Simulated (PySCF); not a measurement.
# CO (carbon monoxide): CAM-B3LYP/aug-cc-pVTZ

What is the vertical ionisation energy of CO (carbon monoxide) at CAM-B3LYP/aug-cc-pVTZ? Input form: a Python script.

Program for the calculation: PySCF 2.14.0.

2 further runs of the same task are left out: 2 set aside as unsound or not needed. Runs told in other sessions of the task aren't counted.

**What was measured.**

From NIST CCCBDB, for the gas: vertical ionisation energy 14.01 eV; dipole moment 0.11 D.

How close the calculation comes is told below.

## (1) Starting point

The species is CO (2 atoms), meant as a singlet with charge 0. As SMILES, `[C-]#[O+]`. The coordinates come from a PBE0-D4/def2-TZVP relaxation.

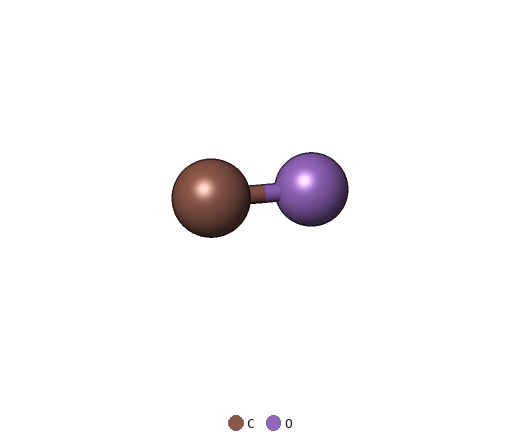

The structure, seen from a chosen angle (carbon brown, oxygen purple).

## (2) The energy at CAM-B3LYP/aug-cc-pVTZ

The input, job.py:

```python
from pyscf import gto, dft

molecule = gto.Mole()
molecule.atom = [
    ('C', (0.479900, -0.155100, 0.247200)),
    ('O', (-0.479900, 0.155100, -0.247200)),
]
molecule.charge = 0
molecule.verbose = 4
molecule.basis = 'aug-cc-pvtz'
molecule.max_memory = 1860
molecule.build()

calc0 = dft.RKS(molecule)
calc0.xc = 'cam-b3lyp'
calc0.conv_tol = 1e-10
calc0.grids.level = 5
calc0.kernel()
if not calc0.converged:
    calc0 = calc0.newton().run(calc0.mo_coeff, calc0.mo_occ)

e_final = calc0.e_tot
print('E = %.10f Eh' % e_final)
```

Run with:

```console
$ OMP_NUM_THREADS=1 python job.py
```

Standard output:

```text
PySCF version 2.14.0

[INPUT] num. atoms = 2
[INPUT] num. electrons = 14
[INPUT] charge = 0
[INPUT] spin (= nelec alpha-beta = 2S) = 0
[INPUT] symmetry False subgroup None
[INPUT] Mole.unit = angstrom
[INPUT] Symbol           X                Y                Z      unit          X                Y                Z       unit  Magmom
[INPUT]  1 C      0.479900000000  -0.155100000000   0.247200000000 AA    0.906879567179  -0.293096521920   0.467140297992 Bohr   0.0
[INPUT]  2 O     -0.479900000000   0.155100000000  -0.247200000000 AA   -0.906879567179   0.293096521920  -0.467140297992 Bohr   0.0

nuclear repulsion = 22.6117833039058
number of shells = 26
number of NR pGTOs = 116
number of NR cGTOs = 92
basis = aug-cc-pvtz
ecp = {}

******** <class 'pyscf.dft.rks.RKS'> ********
method = RKS
initial guess = minao
damping factor = 0
level_shift factor = 0
DIIS = <class 'pyscf.scf.diis.CDIIS'>
diis_start_cycle = 1
diis_space = 8
diis_damp = 0
SCF conv_tol = 1e-10
SCF conv_tol_grad = None
SCF max_cycles = 50
direct_scf = True
direct_scf_tol = 1e-13
XC library pyscf.dft.libxc version 7.0.0
    S. Lehtola, C. Steigemann, M. J.T. Oliveira, and M. A.L. Marques.,  SoftwareX 7, 1–5 (2018)
XC functionals = cam-b3lyp
    T. Yanai, D. P. Tew, and N. C. Handy.,  Chem. Phys. Lett. 393, 51 (2004)
radial grids:
    Treutler-Ahlrichs [JCP 102, 346 (1995); DOI:10.1063/1.469408] (M4) radial grids

becke partition: Becke, JCP 88, 2547 (1988); DOI:10.1063/1.454033
pruning grids: <function nwchem_prune>
grids dens level: 5
symmetrized grids: False
atomic radii adjust function: <function treutler_atomic_radii_adjust>
small_rho_cutoff = 0
Set gradient conv threshold to 1e-05
Initial guess from minao.
tot grids = 85960
init E= -113.424653812789
  HOMO = -0.37408872850791  LUMO = -0.0369288552656739  gap/eV = 9.17459
cycle= 1 E= -113.252097761733  delta_E= 0.173  |g|= 0.593  |ddm|= 1.06
  HOMO = -0.458084512447108  LUMO = 0.0151842510102803  gap/eV = 12.87830
cycle= 2 E= -113.098875202021  delta_E= 0.153  |g|= 1.13  |ddm|= 0.579
  HOMO = -0.453029147749136  LUMO = 0.0107503744970808  gap/eV = 12.62008
cycle= 3 E= -113.315515965388  delta_E= -0.217  |g|= 0.018  |ddm|= 0.372
  HOMO = -0.455393909945625  LUMO = 0.0123371952059942  gap/eV = 12.72761
cycle= 4 E= -113.315570070106  delta_E= -5.41e-05  |g|= 0.00543  |ddm|= 0.0133
  HOMO = -0.454543488117706  LUMO = 0.0127466765372041  gap/eV = 12.71561
cycle= 5 E= -113.315575799183  delta_E= -5.73e-06  |g|= 0.000545  |ddm|= 0.0027
  HOMO = -0.454468825492171  LUMO = 0.0127421824991859  gap/eV = 12.71346
cycle= 6 E= -113.315575897657  delta_E= -9.85e-08  |g|= 0.000115  |ddm|= 0.000593
  HOMO = -0.454515618754641  LUMO = 0.0127105669620456  gap/eV = 12.71387
cycle= 7 E= -113.315575901242  delta_E= -3.59e-09  |g|= 2.57e-05  |ddm|= 9.78e-05
  HOMO = -0.45450854473054  LUMO = 0.0127152438614169  gap/eV = 12.71381
cycle= 8 E= -113.315575901409  delta_E= -1.67e-10  |g|= 5.31e-06  |ddm|= 2.23e-05
  HOMO = -0.454508489777991  LUMO = 0.0127150798452177  gap/eV = 12.71380
cycle= 9 E= -113.315575901415  delta_E= -5.29e-12  |g|= 5.26e-07  |ddm|= 4.47e-06
  HOMO = -0.454508411037047  LUMO = 0.0127151037483074  gap/eV = 12.71380
Extra cycle  E= -113.315575901415  delta_E= -8.53e-13  |g|= 7.26e-07  |ddm|= 6.17e-07
converged SCF energy = -113.315575901415
E = -113.3155759014 Eh
```

Wall time 13 s (1 thread of Arm Neoverse N1, shared host); peak memory 0.42 GiB.

## (3) The doublet cation, same level

The input, job.py:

```python
from pyscf import gto, dft

mol = gto.Mole()
mol.atom = [
    ('C', (0.479900, -0.155100, 0.247200)),
    ('O', (-0.479900, 0.155100, -0.247200)),
]
mol.verbose = 3
mol.max_memory = 1860
mol.basis = 'aug-cc-pvtz'
mol.charge = 1
mol.spin = 1
mol.build()

myscf = dft.UKS(mol, xc='cam-b3lyp')
myscf.grids.level = 5
myscf.conv_tol = 1e-10
myscf.kernel()
if not myscf.converged:
    myscf = myscf.newton().run(myscf.mo_coeff, myscf.mo_occ)

energy = myscf.e_tot
print('E(%s) = %.9f' % ('CAM-B3LYP', energy))
```

Run with:

```console
$ OMP_NUM_THREADS=1 python job.py
```

Standard output:

```text
converged SCF energy = -112.791301126198  <S^2> = 0.76748859  2S+1 = 2.0174128
E(CAM-B3LYP) = -112.791301126
```

Run time: 23 s. Hardware: 1 thread of Arm Neoverse N1, shared host; peak memory 0.43 GiB.

## (4) What came out

Level: CAM-B3LYP/aug-cc-pVTZ.

```
                                          quantity          value
                          singlet CO: total energy  -113.31558 Eh
                         singlet CO: dipole moment         0.08 D
                           singlet CO: HOMO energy      -12.37 eV
                           singlet CO: LUMO energy        0.35 eV
                         singlet CO: HOMO–LUMO gap       12.71 eV
                      doublet cation: total energy  -112.79130 Eh
doublet cation: HOMO energy (highest over α and β)      -25.21 eV
 doublet cation: LUMO energy (lowest over α and β)      -16.13 eV
                              doublet cation: ⟨S²⟩          0.767
vertical ionisation energy (to the doublet cation)      14.266 eV
```

In words: Removing an electron at fixed nuclei costs 14.27 eV (1376 kJ/mol). The negative HOMO energy of the first species, 12.37 eV, lies 1.90 eV below that difference. The measured vertical value is 14.01 eV (NIST CCCBDB): this level is 0.26 eV (1.8 %) too high. At CAM-B3LYP/aug-cc-pVTZ: The measured dipole moment is 0.11 D (NIST CCCBDB); the computed value is 0.03 D (32 %) too low.
